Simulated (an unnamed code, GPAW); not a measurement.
**SiI2 (model structure) sheet: optical absorption**

Aim: how much light one layer of SiI2 (model structure) absorbs, and at which energies. The cell was made here by substitution or stacking, whether or not such a phase is known. The cell is first relaxed with the unnamed code.

Calculated with GPAW 26.7.0; DFT, revPBE, plane-wave PAW (GPAW data sets), scalar-relativistic, RPA, optical limit.

## Step 1: The structure

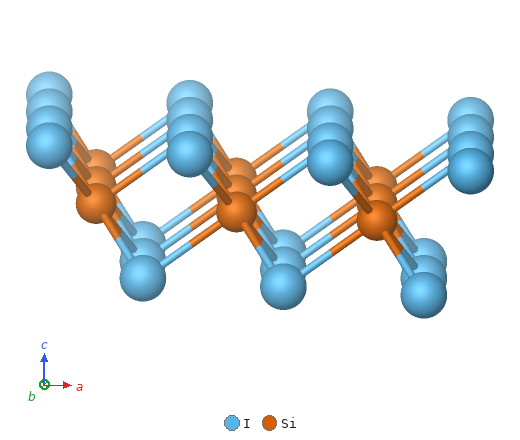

The starting structure, seen nearly edge on (iodine blue, silicon orange). 3×3×1 cells are drawn. Bonds to atoms that aren't drawn are left out. Some periodic images of atoms are drawn too.

The cell holds 3 atoms: 2 I and 1 Si. Its edges and angles: a = 4.046 Å, b = 4.046 Å, c = 30.452 Å, α = 90.0°, β = 90.0°, γ = 120.0°. All Ge replaced by Si in a single layer of GeI2. Vacuum lies along c. The height across the vacuum is the one that the program set for its solve, not the one typed.

## Step 2: Relaxation

The structure was built or cut out here, so it is relaxed before any spectrum is computed.

This step: DFT, revPBE, plane-wave PAW, default files, scalar-relativistic, relaxation (unnamed code).

The input, input.yaml:

```yaml
crystal:
  lattice:
    - [4.0459472387, 0.0, 0.0]
    - [-2.0229736194, 3.5038930911, 0.0]
    - [0.0, 0.0, 19.395]
  atoms:
    - { symbol: I, position: [0.0, 0.0, 0.58574132] }
    - { symbol: I, position: [0.6666666667, 0.3333333333, 0.41425868] }
    - { symbol: Si, position: [0.3333333333, 0.6666666667, 0.5] }
  periodic: [true, true, false]
kpoints:
  mp_grid: { grid: [6, 6, 1] }
scf:
  occupations: { method: fermi_dirac, width: 0.05 }
hamiltonian:
  xc: revpbe
output:
  forces: true
  stress: true
  write_density: true
  write_potential: true
  elf: true
  volumetric_format: npy
relax:
  f_tol: 0.02
  max_steps: 50
  cell: {}
```

On the command line:

```
dft run input.yaml --threads 1 --pin off --max-ram 4096MiB --backend cpu --events-out ev --progress --plain --runs-dir out
```

Numbers of over 12 decimals in the logs are rounded to 6 here.

Log:

```text
Warning: crystal.periodic: the lattice vector that does not repeat stood 0.000° off the slab's normal, 19.395 Å along it as the deck builds it. The run solves the slab on a vector along the normal, 30.452 Å long, with every atom where it was (on the deck's vector they left 16.07 Å outside them, and the widest stretch free of ions among them is 1.66 Å). A fractional position that the run reports is one of the run's ce [...]
crystal.periodic: the lattice vector that does not repeat stood 0.000° off the slab's normal, 19.395 Å along it as the deck builds it. The run solves the slab on a vector along the normal, 30.452 Å long, with every atom where it was (on the deck's vector they left 16.07 Å outside them, and the widest stretch free of ions among them is 1.66 Å). A fractional position that the run reports is one of the run's cell, which [...]
Engine: dft, aarch64-unknown-linux-gnu
Pseudopotentials: kind: paw
Pseudopotential: I, paw, valence charge 17, recommended cutoff 420 eV (normal), I.paw
Pseudopotential: Si, paw, valence charge 4, recommended cutoff 420 eV (normal), Si.paw
Functional definition: revPBE
  parameter kappa = 1.245
  parameter beta = 0.066725
  exchange = pbe_x(kappa = kappa, mu = beta*pi^2/3)
  correlation = pbe_c(beta = beta)
Crystal: 3 atoms, lattice volume = 431.702 Å³
Basis set: ecut = 420 eV, 8441 PW (Γ), exchange–correlation on 60×60×432 points (8 copies of the dense FFT grid, shifted against one another)
Bands: 23, of which v1, the nominal top of the filled ones, is band 19 counted from 1 (18 counted from 0)
Symmetry: 12 space group operations
Space group: P-3m1 (ITA 164), of the structure as read, at distance tolerance 7.6e-5 Å
k-points: 7 of 36
Non-local potential: I, projectors of the file, l = 0: 2, l = 1: 2, l = 2: 2, l = 3: 2
Non-local potential: Si, projectors of the file, l = 0: 2, l = 1: 2, l = 2: 2
PAW form: soft (Blöchl's): semilocal exchange-correlation on the pseudo side does not see the compensation charge
PAW frozen core: I, regenerated for the run's functional, and the local potential with it (the file was generated under x = pbe(κ = 0.804, μ = 0.219515), c = pbe(β = 0.066725))
PAW frozen core: Si, regenerated for the run's functional, and the local potential with it (the file was generated under x = pbe(κ = 0.804, μ = 0.219515), c = pbe(β = 0.066725))
PAW one-centre angular grid: I, 590 points (default); XC on 64 Gauss nodes
PAW one-centre angular grid: Si, 110 points (default); XC on 64 Gauss nodes
Initial density: superposition of atomic densities (neutral atoms: chi_scale 0, normalization atom), corrected by the library's trained network
Initial wavefunctions: pseudopotential atomic-orbital guess
Functional: x = revpbe(κ = 1.245, μ = 0.219515), c = pbe(β = 0.066725)
SCF iter   1: F=—  HF=-15676.899291 eV  |F-HF|=—  |Δ(HF+E_count)|=         —  Δρ=1.03e-3  dr2=6.62e-3  ethr=1.77e-3  ⟨swp⟩=14.9  Hψ=1280  notcnv=0
preconditioner: auto → Resta (q_TF=auto, 1.820 Å⁻¹)  ε∞=1.7  [insulator: Δε(μ)=1.650 eV  Ē_g=8.845 eV  σ=0.050 eV  W_gap=1.00  n_scr=34 (ndim 8)  ℏωp=7.6 eV  f_vac=0.756  D(μ)=0.00/eV (n_scr^D=0)  ε∞_Penn≈1.7  vacuum switching on, ρ_ref=5.7e-3 e/Å³]
SCF iter   2: F=—  HF=-15676.900937 eV  |F-HF|=—  |Δ(HF+E_count)|=   1.65e-3  Δρ=4.91e-4  dr2=2.80e-3  ethr=1.74e-5  ⟨swp⟩=3.4  Hψ=455  notcnv=0
SCF iter   3: F=—  HF=-15676.901041 eV  |F-HF|=—  |Δ(HF+E_count)|=   1.05e-4  Δρ=2.77e-4  dr2=4.86e-4  ethr=7.37e-6  ⟨swp⟩=3.3  Hψ=322  notcnv=0
SCF iter   4: F=—  HF=-15676.901414 eV  |F-HF|=—  |Δ(HF+E_count)|=   3.73e-4  Δρ=1.48e-4  dr2=1.46e-4  ethr=1.28e-6  ⟨swp⟩=2.7  Hψ=245  notcnv=0
SCF iter   5: F=—  HF=-15676.901511 eV  |F-HF|=—  |Δ(HF+E_count)|=   9.64e-5  Δρ=5.18e-5  dr2=2.91e-5  ethr=3.83e-7  ⟨swp⟩=2.3  Hψ=238  notcnv=0
SCF iter   6: F=—  HF=-15676.901558 eV  |F-HF|=—  |Δ(HF+E_count)|=   4.73e-5  Δρ=9.36e-6  dr2=7.42e-7  ethr=7.66e-8  ⟨swp⟩=3.7  Hψ=332  notcnv=0
SCF iter   7: F=-15676.901558 eV  HF=-15676.901558 eV  |F-HF|=3.60e-8  |Δ(HF+E_count)|=   2.17e-9  Δρ=1.49e-6  dr2=1.40e-8  ethr=2.63e-10  ⟨swp⟩=12.1  Hψ=1556  notcnv=0
SCF 1 converged in 7 iterations: F = -15676.901558 eV  dr2 = 1.40e-8
  greatest PAW one-centre occupation: 0.999 electrons in one spin orbital (limit 2), on the I atom at site 1 (counted from 0), in its partial waves of l = 2
relax step   1: F+E_penalty+E_count = -15676.90155791 eV  Δ(F+E_penalty+E_count) = +0.000e0 eV  max|allowed force component| = 5.805e-1 eV/Å  Δτ_max = 0.0000 Å  P = +3.242 N/m  Ω = 431.702 Å³  fix = [c, alpha, beta]  reactions: c +0.000 N/m  (7 SCF iters, dr2 threshold 1.00e-7 eV, accepted)
Crystal: 3 atoms, lattice volume = 450.835 Å³
Basis set: ecut = 420 eV, 8657 PW (Γ), exchange–correlation on 60×60×432 points (8 copies of the dense FFT grid, shifted against one another)
Initial density: handed on by an earlier stage of this run
Initial wavefunctions: those handed on with the density
iter 1 solved again at ethr=2.93e-4 eV; its pass at ethr=3.10e-3 eV (dr2=1.11e-1 eV) is discarded
SCF iter   1: F=—  HF=-15677.046182 eV  |F-HF|=—  |Δ(HF+E_count)|=         —  Δρ=3.14e-3  dr2=1.12e-1  ethr=2.93e-4  ⟨swp⟩=2.0  Hψ=1231  notcnv=0
preconditioner: auto → Resta (q_TF=auto, 1.807 Å⁻¹)  ε∞=1.8  [insulator: Δε(μ)=2.033 eV  Ē_g=8.443 eV  σ=0.050 eV  W_gap=1.00  n_scr=46 (ndim 8)  ℏωp=7.4 eV  f_vac=0.749  D(μ)=0.00/eV (n_scr^D=0)  ε∞_Penn≈1.8  vacuum switching on, ρ_ref=5.2e-3 e/Å³]
SCF iter   2: F=—  HF=-15677.025969 eV  |F-HF|=—  |Δ(HF+E_count)|=   2.02e-2  Δρ=1.33e-3  dr2=2.09e-2  ethr=2.93e-4  ⟨swp⟩=4.1  Hψ=276  notcnv=0
SCF iter   3: F=—  HF=-15677.022490 eV  |F-HF|=—  |Δ(HF+E_count)|=   3.48e-3  Δρ=8.03e-4  dr2=1.57e-3  ethr=5.50e-5  ⟨swp⟩=2.9  Hψ=307  notcnv=0
SCF iter   4: F=—  HF=-15677.022690 eV  |F-HF|=—  |Δ(HF+E_count)|=   2.00e-4  Δρ=1.60e-4  dr2=1.03e-4  ethr=4.13e-6  ⟨swp⟩=3.0  Hψ=305  notcnv=0
SCF iter   5: F=—  HF=-15677.022760 eV  |F-HF|=—  |Δ(HF+E_count)|=   7.01e-5  Δρ=6.14e-5  dr2=2.39e-5  ethr=2.71e-7  ⟨swp⟩=3.0  Hψ=322  notcnv=0
SCF iter   6: F=—  HF=-15677.022757 eV  |F-HF|=—  |Δ(HF+E_count)|=   3.66e-6  Δρ=1.28e-5  dr2=1.24e-6  ethr=6.29e-8  ⟨swp⟩=2.4  Hψ=296  notcnv=0
SCF iter   7: F=-15677.022757 eV  HF=-15677.022757 eV  |F-HF|=8.65e-9  |Δ(HF+E_count)|=   3.94e-7  Δρ=3.42e-6  dr2=9.37e-8  ethr=7.89e-10  ⟨swp⟩=14.3  Hψ=1399  notcnv=0
SCF 2 converged in 7 iterations: F = -15677.022757 eV  dr2 = 9.37e-8
relax step   2: F+E_penalty+E_count = -15677.02275702 eV  Δ(F+E_penalty+E_count) = -1.212e-1 eV  max|allowed force component| = 2.132e-1 eV/Å  Δτ_max = 0.1400 Å  P = +0.784 N/m  Ω = 450.835 Å³  energy of the carried Pulay correction = -3.770e-4 eV  fix = [c, alpha, beta]  reactions: c +0.000 N/m  (7 SCF iters, dr2 threshold 3.00e-7 eV, accepted)
Crystal: 3 atoms, lattice volume = 466.459 Å³
Basis set: ecut = 420 eV, 8999 PW (Γ), exchange–correlation on 60×60×432 points (8 copies of the dense FFT grid, shifted against one another)
iter 1 solved again at ethr=6.32e-6 eV; its pass at ethr=3.10e-3 eV (dr2=2.40e-3 eV) is discarded
SCF iter   1: F=—  HF=-15677.059346 eV  |F-HF|=—  |Δ(HF+E_count)|=         —  Δρ=9.79e-4  dr2=2.50e-3  ethr=6.32e-6  ⟨swp⟩=4.6  Hψ=1403  notcnv=0
preconditioner: auto → Resta (q_TF=auto, 1.796 Å⁻¹)  ε∞=1.8  [insulator: Δε(μ)=1.811 eV  Ē_g=8.388 eV  σ=0.050 eV  W_gap=1.00  n_scr=46 (ndim 8)  ℏωp=7.3 eV  f_vac=0.755  D(μ)=0.00/eV (n_scr^D=0)  ε∞_Penn≈1.8  vacuum switching on, ρ_ref=5.1e-3 e/Å³]
SCF iter   2: F=—  HF=-15677.058922 eV  |F-HF|=—  |Δ(HF+E_count)|=   4.24e-4  Δρ=4.58e-4  dr2=5.41e-4  ethr=6.32e-6  ⟨swp⟩=3.0  Hψ=234  notcnv=0
SCF iter   3: F=—  HF=-15677.058935 eV  |F-HF|=—  |Δ(HF+E_count)|=   1.30e-5  Δρ=1.65e-4  dr2=2.96e-4  ethr=1.42e-6  ⟨swp⟩=2.9  Hψ=229  notcnv=0
SCF iter   4: F=—  HF=-15677.058937 eV  |F-HF|=—  |Δ(HF+E_count)|=   2.56e-6  Δρ=4.06e-5  dr2=5.57e-6  ethr=7.79e-7  ⟨swp⟩=2.6  Hψ=220  notcnv=0
SCF iter   5: F=-15677.058941 eV  HF=-15677.058941 eV  |F-HF|=9.92e-8  |Δ(HF+E_count)|=   3.68e-6  Δρ=6.76e-6  dr2=2.27e-7  ethr=7.89e-10  ⟨swp⟩=11.7  Hψ=1514  notcnv=0
SCF 3 converged in 5 iterations: F = -15677.058941 eV  dr2 = 2.27e-7
relax step   3: F+E_penalty+E_count = -15677.05894114 eV  Δ(F+E_penalty+E_count) = -3.618e-2 eV  max|allowed force component| = 5.851e-2 eV/Å  Δτ_max = 0.0658 Å  P = +0.395 N/m  Ω = 466.459 Å³  energy of the carried Pulay correction = -6.730e-4 eV  fix = [c, alpha, beta]  reactions: c +0.000 N/m  (5 SCF iters, dr2 threshold 3.00e-7 eV, accepted)
[...]
relax step   4: F+E_penalty+E_count = -15677.06630742 eV  Δ(F+E_penalty+E_count) = -7.366e-3 eV  max|allowed force component| = 5.479e-3 eV/Å  Δτ_max = 0.0367 Å  P = +0.074 N/m  Ω = 478.380 Å³  energy of the carried Pulay correction = -8.921e-4 eV  fix = [c, alpha, beta]  reactions: c +0.000 N/m  (5 SCF iters, dr2 threshold 2.20e-7 eV, accepted)
[...]
relax step   5: F+E_penalty+E_count = -15677.06641100 eV  Δ(F+E_penalty+E_count) = -1.036e-4 eV  max|allowed force component| = 2.004e-3 eV/Å  Δτ_max = 0.0012 Å  P = +0.002 N/m  Ω = 480.159 Å³  energy of the carried Pulay correction = -9.243e-4 eV  fix = [c, alpha, beta]  reactions: c +0.000 N/m  (5 SCF iters, dr2 threshold 7.78e-9 eV, accepted)
Initial wavefunctions: pseudopotential atomic-orbital guess (no wavefunctions were taken with the density)
iter 1 solved again at ethr=4.36e-6 eV; its pass at ethr=3.10e-3 eV (dr2=1.66e-3 eV) is discarded
SCF iter   1: F=—  HF=-15677.011468 eV  |F-HF|=—  |Δ(HF+E_count)|=         —  Δρ=5.59e-4  dr2=1.19e-4  ethr=4.36e-6  ⟨swp⟩=4.3  Hψ=1619  notcnv=0
preconditioner: auto → Resta (q_TF=auto, 1.788 Å⁻¹)  ε∞=1.7  [insulator: Δε(μ)=1.742 eV  Ē_g=8.345 eV  σ=0.050 eV  W_gap=1.00  n_scr=46 (ndim 8)  ℏωp=7.2 eV  f_vac=0.757  D(μ)=0.00/eV (n_scr^D=0)  ε∞_Penn≈1.7  vacuum switching on, ρ_ref=5.1e-3 e/Å³]
SCF iter   2: F=—  HF=-15677.047428 eV  |F-HF|=—  |Δ(HF+E_count)|=   3.60e-2  Δρ=2.80e-4  dr2=3.26e-5  ethr=3.14e-7  ⟨swp⟩=3.4  Hψ=318  notcnv=0
SCF iter   3: F=—  HF=-15677.058951 eV  |F-HF|=—  |Δ(HF+E_count)|=   1.15e-2  Δρ=1.63e-4  dr2=9.56e-6  ethr=8.59e-8  ⟨swp⟩=3.1  Hψ=286  notcnv=0
SCF iter   4: F=—  HF=-15677.065472 eV  |F-HF|=—  |Δ(HF+E_count)|=   6.52e-3  Δρ=7.11e-5  dr2=5.14e-6  ethr=2.52e-8  ⟨swp⟩=3.3  Hψ=282  notcnv=0
SCF iter   5: F=—  HF=-15677.067358 eV  |F-HF|=—  |Δ(HF+E_count)|=   1.89e-3  Δρ=9.32e-6  dr2=2.74e-7  ethr=1.35e-8  ⟨swp⟩=3.0  Hψ=250  notcnv=0
SCF iter   6: F=—  HF=-15677.067339 eV  |F-HF|=—  |Δ(HF+E_count)|=   1.89e-5  Δρ=1.55e-6  dr2=1.36e-8  ethr=7.21e-10  ⟨swp⟩=3.1  Hψ=269  notcnv=0
SCF iter   7: F=—  HF=-15677.067340 eV  |F-HF|=—  |Δ(HF+E_count)|=   1.34e-6  Δρ=4.10e-7  dr2=1.22e-9  ethr=3.58e-11  ⟨swp⟩=3.0  Hψ=247  notcnv=0
SCF iter   8: F=—  HF=-15677.067340 eV  |F-HF|=—  |Δ(HF+E_count)|=   8.43e-8  Δρ=7.42e-8  dr2=6.59e-11  ethr=3.20e-12  ⟨swp⟩=3.0  Hψ=254  notcnv=0
SCF iter   9: F=-15677.067340 eV  HF=-15677.067340 eV  |F-HF|=8.37e-11  |Δ(HF+E_count)|=   5.78e-9  Δρ=1.69e-8  dr2=3.08e-12  ethr=1.00e-12  ⟨swp⟩=13.4  Hψ=1025  notcnv=0
SCF 6 converged in 9 iterations: F = -15677.067340 eV  dr2 = 3.08e-12
relax step   6: F+E_penalty+E_count = -15677.06734020 eV  Δ(F+E_penalty+E_count) = -9.292e-4 eV  max|allowed force component| = 2.142e-3 eV/Å  Δτ_max = 0.0000 Å  P = +0.006 N/m  Ω = 480.159 Å³  fix = [c, alpha, beta]  reactions: c +0.000 N/m  stress off target by 5.94e-3 N/m on what of the cell is left free  SCF on the basis re-selected at this cell (its energy is not comparable with the rows above)  (9 SCF iters)
basis re-selected at this cell: Δ(F+E_penalty+E_count) = -9.292e-4 eV, ΔP = +0.004 N/m vs the last step (what re-selecting the basis moved, of the pressure what is left beyond the Pulay correction that the steps carried, after the strain that the cell walked since its last selection, with what the two solves' SCF thresholds leave and, on support functions, any second-order correction that the steps lacked; it is no m [...]
WARN: The output density's exchange-correlation potential varies sharply where the density is thin. Do not read a vacuum level from v_tot or v_xc, or from such a field of the output density. On a cell that repeats whose density bears no net charge and no dipole along the vacuum's axis use v_es (v_loc + v_h of the components); under efield.dipole_correction with no amplitude use v_es + v_field, which holds any externa [...]
SCF converged after 9 iterations
Free energy (F): -15677.067340 eV
Harris-Foulkes:  -15677.067340 eV  (|F-HF|=8.37e-11)
Internal energy: -15677.067340 eV  (E = F + TS)
E sigma→0 (E₀):  -15677.067340 eV
Fermi energy:    -4.601317 eV
--- Per-component energies (eV) ---
  E_band       = -1185.225770
  E_kinetic    = 411.055517
  E_local      = -51174.190010  (includes V_loc(G=0)·N_el)
  E_nonlocal   = -157.084879
  E_hartree    = 25433.420109
  E_xc         = -309.542890
  E_vxc        = -300.438991  (∫ρ·V_xc dr)
  E_paw        = -10157.720108  (= ΣΔE_a)
  E_vpaw       = -831.407408  (= ΣTr[D̂ρ^β])
  E_aug_tail   = -0.000032  (compensation charges beyond the density's cutoff)
  E_ewald      = 20277.101423
  E_core_change = -0.106469  (= ΣΔE_core)
  E_smearing   = -0.000000  (= −TS)
  E_closure    = -0.000000  (closes the sum)
  Σ components = -15677.067340   (vs F -15677.067340, Δ=0.00e0)
--- Forces (eV/Å), atoms counted from 1 ---
  atom   1  I     -0.00000000    -0.00000000    -0.00214239
  atom   2  I     -0.00000000     0.00000000     0.00214239
  atom   3  Si     0.00000000    -0.00000000     0.00000000
  max |Σ_I F_I| component: 6.94e-18 eV/Å
--- 2D stress c σ (N/m, compression-positive) ---
        0.005944      -0.000000      -0.000000
       -0.000000       0.005944      -0.000000
       -0.000000      -0.000000       0.000000
  P = ½ c Tr σ = 0.0059 N/m
--- Band table (eV; the first three rows and the last of 7) ---
  k-point 0: bands = [... 15 lower, -6.9363, -6.7636, -6.7636, -6.0536, -3.7873, -3.1840, -3.1840, -0.6027]
  k-point 1: bands = [... 15 lower, -7.4289, -7.1539, -6.6467, -5.5300, -3.3494, -2.8713, -2.6905, -0.3183]
  k-point 2: bands = [... 15 lower, -7.9477, -7.0776, -6.7886, -6.0429, -2.9431, -2.4046, -2.0031, -0.4394]
  k-point 6: bands = [... 15 lower, -8.7724, -7.1601, -7.1601, -5.6882, -2.1696, -2.1696, -1.8144, 1.1809]
  the weakly bound empty levels are not read free of the cell's end (no_gap_told)
--- Relaxed structure (5 steps of the walk, 5 accepted, 1 SCFs on fresh bases) ---
  F+E_penalty+E_count = -15677.06734020 eV   max|allowed force component| = 2.142e-3 eV/Å   (the final SCF, on the basis selected at the relaxed cell)
  cell:  # Å, volume = 480.1589 Å³
    - [4.266980, 3.0444491157511456e-11, 0]
    - [-2.133490, 3.695313, 0]
    - [0, 0, 30.4518116056]
  atoms:
    - { symbol: I, position: [3.8352005849215986e-19, 1.9176002924844789e-19, 0.374256] }
    - { symbol: I, position: [0.666667, 0.333333, 0.262652] }
    - { symbol: Si, position: [0.333333, 0.666667, 0.318454] }
```

Run time: 24 s. Hardware: 1 thread of Arm Neoverse V2, shared host; peak memory 0.58 GiB.

With the open boundary the program solves in a cell lengthened to 30.5 Å along the normal; volumes below are of that cell.

The steps of the relaxation:

```tsv
step	energy less that of the first step (eV)	largest force component (eV/Å)	volume (Å³)
1	0.0000	0.5805	431.70
2	-0.1212	0.2132	450.84
3	-0.1574	0.0585	466.46
4	-0.1647	0.0055	478.38
5	-0.1649	0.0020	480.16
6*	-0.1658	0.0021	480.16
```

Relaxation steps marked * repeat the geometry before them on a plane-wave basis chosen anew for their cell, so energy and pressure can jump there.

Forces are held to the 12 operations that the run works with; a distortion that breaks them can't arise in this run.

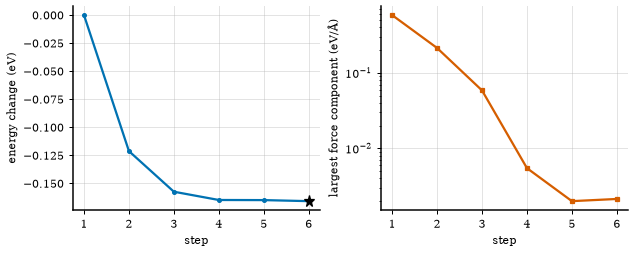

Energy and largest force along the relaxation. Stars mark steps on a basis chosen anew.

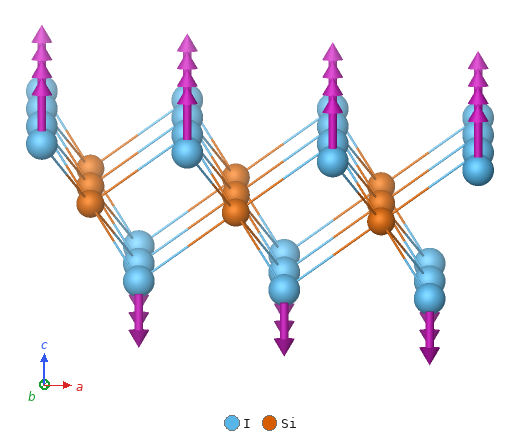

Displacements in the relaxation, exaggerated, measured against the changing cell; the longest in the cell stands for 0.04 Å. Bonds to atoms that aren't drawn are left out. 3×3×1 cells are drawn. Some periodic images of atoms are drawn too.

```tsv
cell as run	before	after	change
a (Å)	4.046	4.267	+5.5 %
b (Å)	4.046	4.267	+5.5 %
```

The atoms that moved most (Å, along periodic axes as changes of fractional coordinates times the final cell, across vacuum about the mean position):

```tsv
atom	dx	dy	dz	length
I1	0.000	0.000	0.036	0.036
I2	0.000	0.000	-0.036	0.036
```

The relaxed structure:

```
I Si
1.0
     4.26698    0.00000    0.00000
    -2.13349    3.69531    0.00000
     0.00000    0.00000   30.45181
I Si
2 1
Direct
  0.00000 0.00000 0.37426
  0.66667 0.33333 0.26265
  0.33333 0.66667 0.31845
```

The relaxation ends with a largest force component of 0.0021 eV/Å.

(Part 1 of 2 ends here.)

[Machine, clock and banner lines and Python warnings are left out of the logs.]

[Logs are printed without paths, hosts, clocks, repeated set-up lines and the standing remarks that a program may print on its own settings, such as how far it seeks lower states.]

[Hosts, paths, dates, database ids (printed as entryN), source tags and the programs' standing remarks are cut or masked in the printed files.]
